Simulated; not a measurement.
# K3ScF6: what the electrons do

Space group Fm-3m. The cell comes from a database of computed structures, not from a measurement.

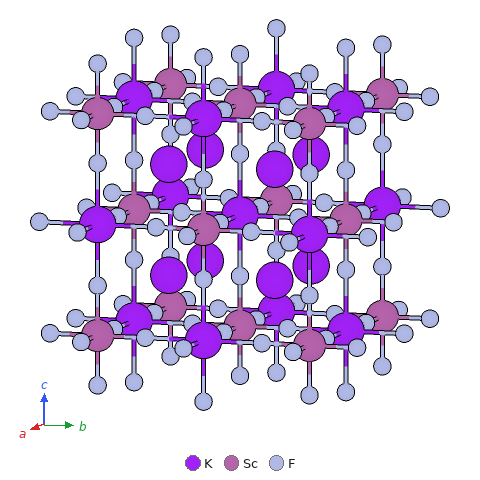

The conventional cell.

```xyz
40
Lattice="8.9533 0.0000 0.0000 0.0000 8.9533 0.0000 0.0000 0.0000 8.9533" Properties=species:S:1:pos:R:3 pbc="T T T"
K     6.7149    2.2383    2.2383
K     2.2383    6.7149    2.2383
K     2.2383    2.2383    6.7149
K     6.7149    6.7149    6.7149
K     2.2383    2.2383    2.2383
K     6.7149    6.7149    2.2383
K     6.7149    2.2383    6.7149
K     2.2383    6.7149    6.7149
K     4.4766    0.0000    0.0000
K     0.0000    4.4766    0.0000
K     0.0000    0.0000    4.4766
K     4.4766    4.4766    4.4766
Sc    0.0000    0.0000    0.0000
Sc    4.4766    4.4766    0.0000
Sc    4.4766    0.0000    4.4766
Sc    0.0000    4.4766    4.4766
F     2.0106    0.0000    0.0000
F     6.4873    4.4766    0.0000
F     6.4873    0.0000    4.4766
F     2.0106    4.4766    4.4766
F     0.0000    0.0000    2.0106
F     4.4766    4.4766    2.0106
F     4.4766    0.0000    6.4873
F     0.0000    4.4766    6.4873
F     6.9426    0.0000    0.0000
F     2.4660    4.4766    0.0000
F     2.4660    0.0000    4.4766
F     6.9426    4.4766    4.4766
F     0.0000    2.0106    0.0000
F     4.4766    6.4873    0.0000
F     4.4766    2.0106    4.4766
F     0.0000    6.4873    4.4766
F     4.4766    2.4660    0.0000
F     0.0000    6.9426    0.0000
F     0.0000    2.4660    4.4766
F     4.4766    6.9426    4.4766
F     4.4766    0.0000    2.4660
F     0.0000    4.4766    2.4660
F     0.0000    0.0000    6.9426
F     4.4766    4.4766    6.9426
```

Computed with an electronic-structure code, DFT PBE, scalar-relativistic, plane waves, PAW.

Core electrons are frozen (PAW), so the maps are meaningful between the atoms, not at the nuclei.

### 1. Bonding charge

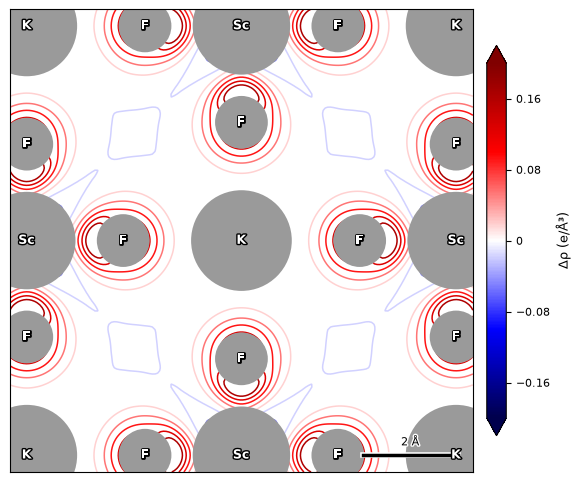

Bonding charge density, ρ(crystal) − Σ ρ(neutral atoms): a map on the (010) plane of the conventional cell, with grey discs over the atomic cores. Cores are masked to 1.0 Å (K), 1.0 Å (Sc) and 0.6 Å (F).

Where does charge go when the atoms form this crystal?

Answer. F–Sc (2.01 Å): Δρ is +0.07 e/Å³ at the midpoint (inside or at the edge of a masked core, so read it with care). F–K (2.47 Å): Δρ is about zero at the midpoint (close to a masked core, so read it with care). Over the whole cell, outside the masked cores, the largest gain lies at the edge of the masked core of F, and the largest loss lies at the edge of the masked core of Sc. The rearranged charge, half the integral of |Δρ|, is about 0.22 e an atom. Bader charges: K +0.90, Sc +2.16 and F −0.81 e.

### 2. States by energy

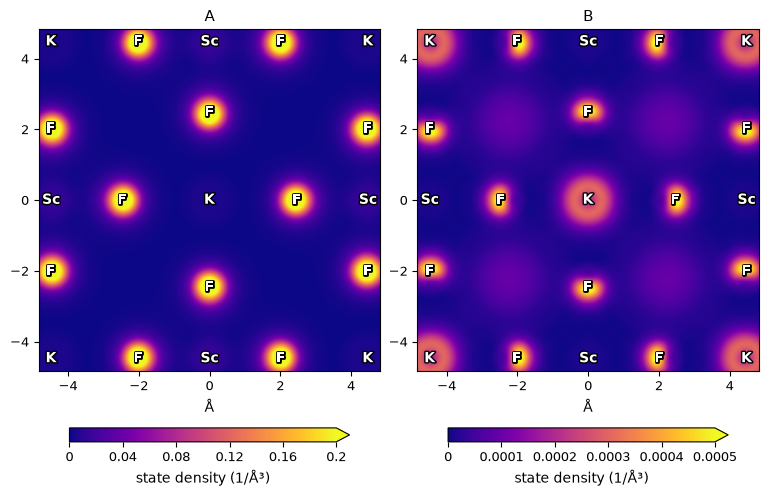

K3ScF6: densities of the states in two energy windows, on the (100) plane of the conventional cell.

The windows, about the valence-band maximum, are −10.21 to −10.08 eV and −1.9 to 0.0 eV. Which panel shows which?

Answer. Panel A: −1.9 to 0.0 eV, the whole upper valence band, mainly F 2p (95 %).
Panel B: −10.21 to −10.08 eV, a separate group of bands, mainly K 3p (over 95 %).
The characters are Löwdin shares on a minimal set of atomic orbitals.

### 3. Taking out a sublattice

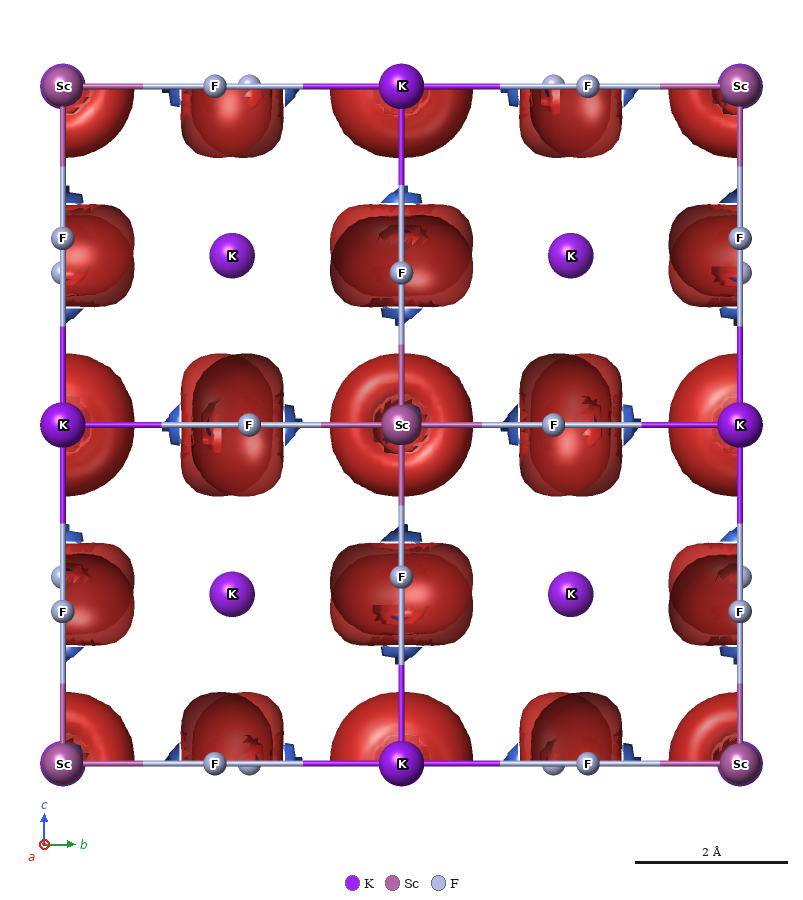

Density of the crystal less the densities of its K sublattice and of the rest (Sc and F), each computed alone with the atoms in place (the rest with spin, the K sublattice without): red surfaces at +0.03 and blue ones at −0.03 e/Å³, in the conventional cell seen along the a axis (the regions close to the nuclei are left out). Cores are masked to 1.0 Å (K), 1.0 Å (Sc) and 0.6 Å (F).

Which way does charge flow, and where does it go?

Answer. Over the whole cell, outside the masked cores, the largest gain lies at the edge of the masked core of F, and the largest loss lies at the edge of the masked core of F.
- About 0.5 e is rearranged for each K atom.
- By Bader's partition K carries +0.90 e, so it gives electrons to the rest.

What is E(crystal) − E(K sublattice) − E(rest) for each K atom?

Answer. E(crystal) − E(K sublattice) − E(rest) is −7.1 eV for each K atom (negative: bound). The references are the frozen sublattices, not the elements, so this isn't a formation energy. A moment in a sublattice run without spin would make it less negative.

### 4. Change of volume

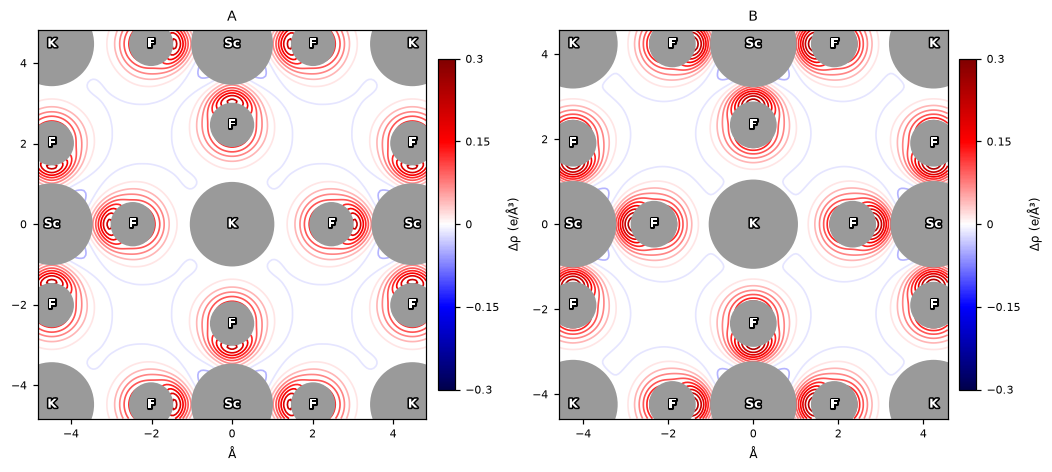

K3ScF6: deformation density on the (100) plane of the conventional cell at two volumes, with the same fractional coordinates and one colour scale. Grey discs cover the cores.

How do the two volumes compare, and how does the bonding charge respond?

Answer. A is the larger cell: B has 85 % of the volume of A. The pressure is 2 GPa in A and 15 GPa in B. Bader charges in A: K +0.90, Sc +2.16 and F −0.81 e; in B: K +0.88, Sc +2.12 and F −0.79 e. The rearranged charge is 0.22 e an atom in A and 0.21 e in B. The scaled cell isn't relaxed: forces reach 1.5 eV/Å.

### 5. Moving an atom

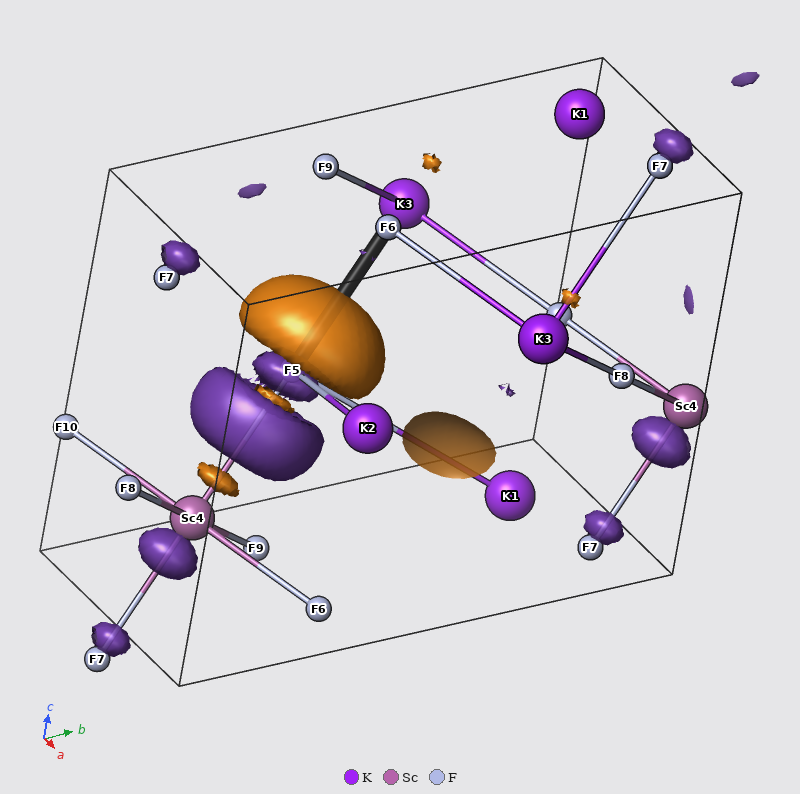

F5 was moved by 0.10 Å along [−1 1 1] in the axes of the cell drawn (arrow, not to scale). Change of the density less the rigid motion of the neutral atom's own density: orange surfaces at +0.008 and purple ones at −0.008 e/Å³, in the cell of the calculation (origin moved) seen slightly off an axis.

How do the electrons respond beyond following the atom?

Answer. About 0.08 e is rearranged in the cell. Outside the cores the largest gain, 0.03 e/Å³, lies 0.7 Å from a fluorine nucleus, and the largest loss, 0.05 e/Å³, lies 0.8 Å from a fluorine nucleus and 1.3 Å from a scandium one.

What restoring force does the calculation give for this move?

Answer. The force on it changes by 1.14 eV/Å along the move, against it: a stiffness of about 11 eV/Å² for this sublattice shift.

### 6. Putting it together

The two pressures give a mean stiffness −ΔP/Δln V of about 81 GPa over this range, with the atoms held at their fractional positions.

Run times: 43 s (base cell), 7.6 s (state densities), 40 s (the rest), 12 s (sublattice K), 46 s (scaled cell) and 57 s (moved atom), on 2 threads of Arm Neoverse N1, with other jobs on the host.
